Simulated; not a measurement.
**Single-point calculation of TaN**

TaN (P6₃/mmc, 4 atoms in the cell), computed with DFT, LDA, plane waves, PAW, no spin polarisation.

The structure derives from an entry of the Crystallography Open Database. Figures and captions count atoms from 1; the log counts them from 0 in places.

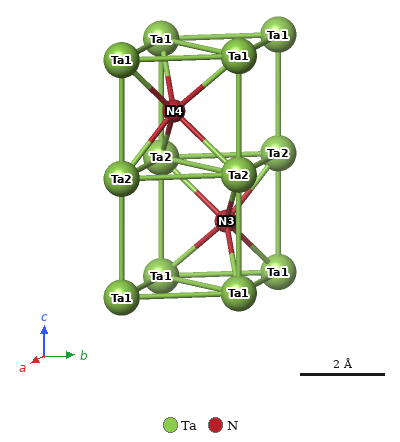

*The input geometry (ball-and-stick view of the cell of the calculation, seen slightly off an axis; atoms are numbered from 1 in the order of the input).*

Near neighbours in the crystal (not all of them lie inside the picture): Ta has 6 N at 2.19 Å and 8 Ta at 2.84 to 2.89 Å; N has 6 Ta at 2.19 Å.

**The input**
```yaml
crystal:
  lattice:
    - [2.8449522767, 0.0, 0.0]
    - [-1.4224761383, 2.4638009442, 0.0]
    - [0.0, 0.0, 5.7711290021]
  atoms:
    - { symbol: Ta, position: [0.0, 0.0, 0.0] }
    - { symbol: Ta, position: [0.0, 0.0, 0.5] }
    - { symbol: "N", position: [0.3333333333, 0.6666666667, 0.25] }
    - { symbol: "N", position: [0.6666666667, 0.3333333333, 0.75] }
basis:
  ecutwfc: 420
kpoints:
  mp_grid: { grid: [18, 18, 8], shift: [0.5, 0.5, 0.5] }
hamiltonian:
  xc: lda
scf:
  occupations: { method: methfessel_paxton, width: 0.05 }
output:
  forces: true
  eigenvalues: true
  stress: true
```

Launched with:
```bash
dft run input.yaml --threads 1 --pin off --max-ram 3072MiB --backend cpu --events-out ev --progress --plain --runs-dir out
```

**Log**
```
Warning: crystal.symmetry: narrowed to the stabiliser of the k-point mesh — unitary ops 24 → 8; excluded 16 operations that carry a point of the 18×18×8 mesh (shift [0.5, 0.5, 0.5]) off the mesh (the run samples exactly the mesh kpoints.mp_grid names, as under crystal.symmetry.detect: false, and its converged state has the mesh's symmetry, not the crystal's; ε∞, the Born charges and the force constants of a linear response (`dielectric:` by the response, `phonons.method: dfpt`) are averaged over those of the crystal's operations that the state keeps within a tolerance, where `mesh_tensors`, `unaveraged_element` or `gamma_mean_max_change_ev_ang2` stands beside them; a row that `dielectric.field_direction` solves alone is averaged likewise, with nothing beside; a Γ-centred mesh of equal divisions is mapped onto itself by every operation and keeps the whole group, as does a half-shifted one under kpoints.further_shifts: images)
Engine: dft, x86_64-unknown-linux-gnu
Pseudopotentials: kind: paw
Pseudopotential: Ta, paw, valence charge 13, recommended cutoff 420 eV (normal), Ta.paw
Pseudopotential: N, paw, valence charge 5, recommended cutoff 420 eV (normal), N.paw
Functional definition: SPW92
  exchange = slater_x
  correlation = pw_c
Crystal: 4 atoms, lattice volume = 40.452 Å³
Basis set: ecut = 420 eV, 799 PW (Γ)
Bands: 22, of which v1, the nominal top of the filled ones, is band 18 counted from 1 (17 counted from 0)
Symmetry: 8 space group operations
k-points: 360 of 2592
Non-local potential: Ta, projectors of the file, l = 0: 3, l = 1: 2, l = 2: 2, l = 3: 1
Non-local potential: N, projectors of the file, l = 0: 2, l = 1: 2, l = 2: 1
PAW form: soft (Blöchl's): semilocal exchange-correlation on the pseudo side does not see the compensation charge
PAW frozen core: Ta, regenerated for the run's functional, and the local potential with it (the file was generated under x = pbe(κ = 0.804, μ = 0.2195149727645171), c = pbe(β = 0.06672455060314922))
PAW frozen core: N, regenerated for the run's functional, and the local potential with it (the file was generated under x = pbe(κ = 0.804, μ = 0.2195149727645171), c = pbe(β = 0.06672455060314922))
PAW one-centre angular grid: Ta, 590 points (default); XC on 64 Gauss nodes
PAW one-centre angular grid: N, 110 points (default); XC on 64 Gauss nodes
Initial density: superposition of atomic densities (neutral atoms: chi_scale 0, normalization atom), corrected by the library's trained network
Initial wavefunctions: pseudopotential atomic-orbital guess
Functional: x = slater, c = lda
SCF iter   1: F=—  HF=-20117.711131 eV  |F-HF|=—  |Δ(HF+E_count)|=         —  Δρ=1.55e-2  dr2=8.24e-2  ethr=1.77e-3  ⟨swp⟩=6.0  Hψ=36736  notcnv=0
preconditioner: auto → Kerker (q_TF=auto, 2.676 Å⁻¹)  [metal: Δε(μ)=0.007 eV  Ē_g=9.788 eV  σ=0.050 eV  W_gap=0.12  n_scr=10 (ndim 8)  ℏωp=26.1 eV  f_vac=0.000  D(μ)=1.47/eV (n_scr^D=10)]
SCF iter   2: F=—  HF=-20117.692273 eV  |F-HF|=—  |Δ(HF+E_count)|=   1.89e-2  S|Δr|=    0.00e0  Δρ=5.60e-3  dr2=7.80e-3  ethr=2.29e-4  ⟨swp⟩=2.1  Hψ=12933  notcnv=0  defer=5
SCF iter   3: F=—  HF=-20117.690323 eV  |F-HF|=—  |Δ(HF+E_count)|=   1.95e-3  S|Δr|=    0.00e0  Δρ=2.66e-3  dr2=2.04e-3  ethr=2.17e-5  ⟨swp⟩=1.1  Hψ=8137  notcnv=0  defer=5
SCF iter   4: F=—  HF=-20117.689668 eV  |F-HF|=—  |Δ(HF+E_count)|=   6.55e-4  S|Δr|=    0.00e0  Δρ=3.21e-4  dr2=3.73e-5  ethr=5.68e-6  ⟨swp⟩=2.4  Hψ=11913  notcnv=0  defer=5
SCF iter   5: F=—  HF=-20117.689660 eV  |F-HF|=—  |Δ(HF+E_count)|=   7.38e-6  S|Δr|=    0.00e0  Δρ=7.59e-5  dr2=1.95e-6  ethr=1.04e-7  ⟨swp⟩=2.0  Hψ=11417  notcnv=0  defer=5
SCF iter   6: F=-20117.689660 eV  HF=-20117.689660 eV  |F-HF|=1.68e-8  |Δ(HF+E_count)|=   4.12e-7  S|Δr|=    0.00e0  Δρ=1.43e-5  dr2=6.45e-8  ethr=2.78e-10  ⟨swp⟩=4.0  Hψ=36793  notcnv=0
SCF 1 converged in 6 iterations: F = -20117.689660 eV  dr2 = 6.45e-8
  greatest PAW one-centre occupation: 1.000 electrons in one spin orbital (limit 2), on the Ta atom at site 1 (counted from 0), in its partial waves of l = 0
```

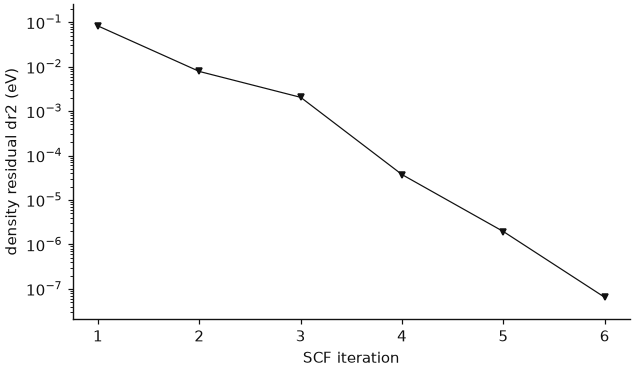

*Convergence of the self-consistent field: density residual dr2 against the SCF iteration.*

The residual falls at every step.

```
SCF converged after 6 iterations
Stability not checked: this state was not tested for a lower state beside it, because cold or Methfessel-Paxton smearing, or corrected tetrahedra, fill the levels in a way that the test cannot read (fill_not_monotonic; see scf.lower_state_search)
Free energy (F): -20117.689660 eV
Harris-Foulkes:  -20117.689660 eV  (|F-HF|=1.68e-8)
Internal energy: -20117.689537 eV  (E = F + TS)
E sigma→0 (E₀):  -20117.689629 eV
Entropy (-TS):   -0.000123 eV (-0.031 meV/atom)
Fermi energy:    21.279294 eV
Step filling:    the computed levels leave a gap of 0.0026 eV = 0.1 smearing widths at the electron count; against every level under it full and every level over it empty, smearing changes F+E_penalty+E_count by -0.093 meV and its σ→0 estimate by -0.062 meV
--- Per-component energies (eV) ---
  E_band       = -63.708258
  E_kinetic    = 1008.761708
  E_local      = -1128.217095  (includes V_loc(G=0)·N_el)
  E_nonlocal   = 136.348083
  E_hartree    = 383.195157
  E_xc         = -558.375247
  E_vxc        = -567.498145  (∫ρ·V_xc dr)
  E_paw        = -16536.377246  (= ΣΔE_a)
  E_vpaw       = -279.497503  (= ΣTr[D̂ρ^β])
  E_aug_tail   = 0.000372  (compensation charges beyond the density's cutoff)
  E_ewald      = -3423.703162
  E_core_change = 0.677894  (= ΣΔE_core)
  E_smearing   = -0.000123  (= −TS)
  E_closure    = 0.000000  (closes the sum)
  Σ components = -20117.689660   (vs F -20117.689660, Δ=0.00e0)
--- Forces (eV/Å), atoms counted from 1 ---
  atom   1  Ta     0.00000000     0.00000000    -0.00000000
  atom   2  Ta     0.00000000     0.00000000    -0.00000000
  atom   3  N      0.00096146    -0.00055510     0.00000000
  atom   4  N     -0.00096146     0.00055510    -0.00000000
  max |Σ_I F_I| component: 9.47e-30 eV/Å
--- Stress (GPa, compression-positive) ---
       10.417536      -0.061485      -0.000000
       -0.061485      10.346540       0.000000
       -0.000000       0.000000      11.874881
  P = ⅓ Tr σ = 10.8797 GPa (108.797 kbar)
--- Band table (eV; the first three rows and the last of 360) ---
  k-point 0: bands = ["-46.9073", "-46.8562", "-14.2258", "-13.2575", "-12.9699", "-12.9405", "-12.8874", "-12.8606", "3.5386", "6.2416", "11.8204", "16.1550", "16.2073", "16.6243", "17.6681", "18.9843", "19.0815", "21.1644", "21.1884", "21.9313", "22.0556", "23.8173"]
  k-point 1: bands = ["-46.9034", "-46.8601", "-14.1575", "-13.3373", "-12.9635", "-12.9345", "-12.8937", "-12.8668", "3.7107", "5.9688", "12.1705", "15.9891", "16.2862", "16.3424", "17.9845", "18.6272", "18.9043", "21.4876", "21.5536", "22.0861", "22.1720", "23.2068"]
  k-point 2: bands = ["-46.8962", "-46.8673", "-14.0291", "-13.4818", "-12.9519", "-12.9234", "-12.9053", "-12.8781", "4.0357", "5.5168", "12.7773", "15.2017", "16.5414", "16.6057", "17.7891", "18.0417", "19.3571", "21.8849", "21.9079", "22.2486", "22.3290", "22.3382"]
  k-point 359: bands = ["-46.7735", "-46.7639", "-14.2593", "-14.2226", "-13.5517", "-13.3896", "-13.2084", "-13.1884", "5.6358", "6.0223", "13.0443", "13.5917", "14.9684", "15.5073", "16.4715", "17.0028", "18.7458", "19.1430", "25.5507", "25.6055", "26.2472", "26.6133"]
```

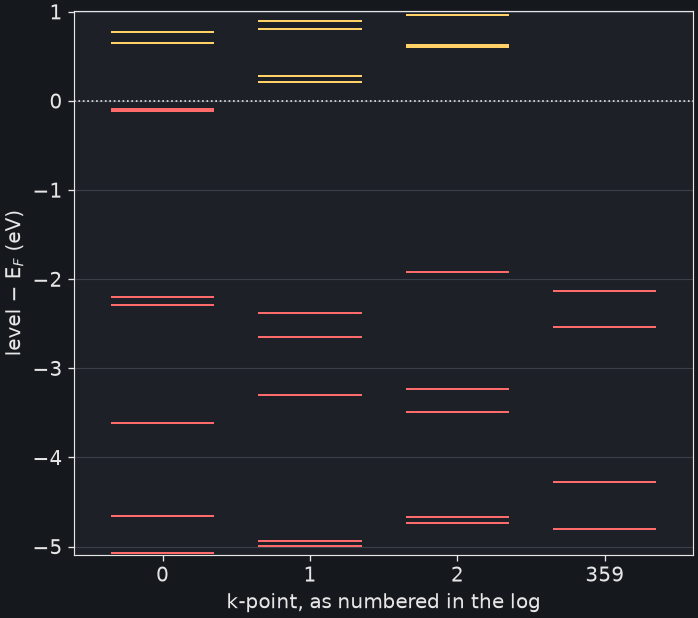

*Kohn–Sham levels near the Fermi level (dotted) at the few k-points that the log prints; levels within 0.02 eV of each other stand side by side.*

The system is metallic on the full mesh.

**Results in brief**

```json
{"quantity": "outcome", "value": "converged"}
{"quantity": "space group (tolerance 0.01 Å)", "value": "P6₃/mmc (194)"}
{"quantity": "electrons treated", "value": "36"}
{"quantity": "free energy", "value": "−20117.6897 eV"}
{"quantity": "Fermi energy", "value": "21.279 eV"}
{"quantity": "gap on the k-point mesh", "value": "none (metallic)"}
{"quantity": "pressure", "value": "10.88 GPa"}
{"quantity": "largest force (length of the vector)", "value": "0.001 eV/Å"}
{"quantity": "hardware", "value": "1 thread of Intel Xeon @ 2.50GHz (Skylake/Cascade Lake), 189 GiB of memory available, shared host"}
{"quantity": "wall time", "value": "27 s"}
{"quantity": "peak memory", "value": "0.52 GiB"}
```

Settings chosen away from the usual ones: kpoints.mp_grid.shift set to [0.5, 0.5, 0.5]; scf.occupations.method set to methfessel_paxton (from fermi_dirac); scf.occupations.width set to 0.05 (from 0.15). Results for this metal are sensitive to the k-point mesh. Warnings of the run: the k-point mesh lowers the symmetry that the run can use. Spin–orbit coupling is left out, which matters for Ta. The cell is under a pressure of 10.9 GPa at this level, so it is not at its equilibrium volume.
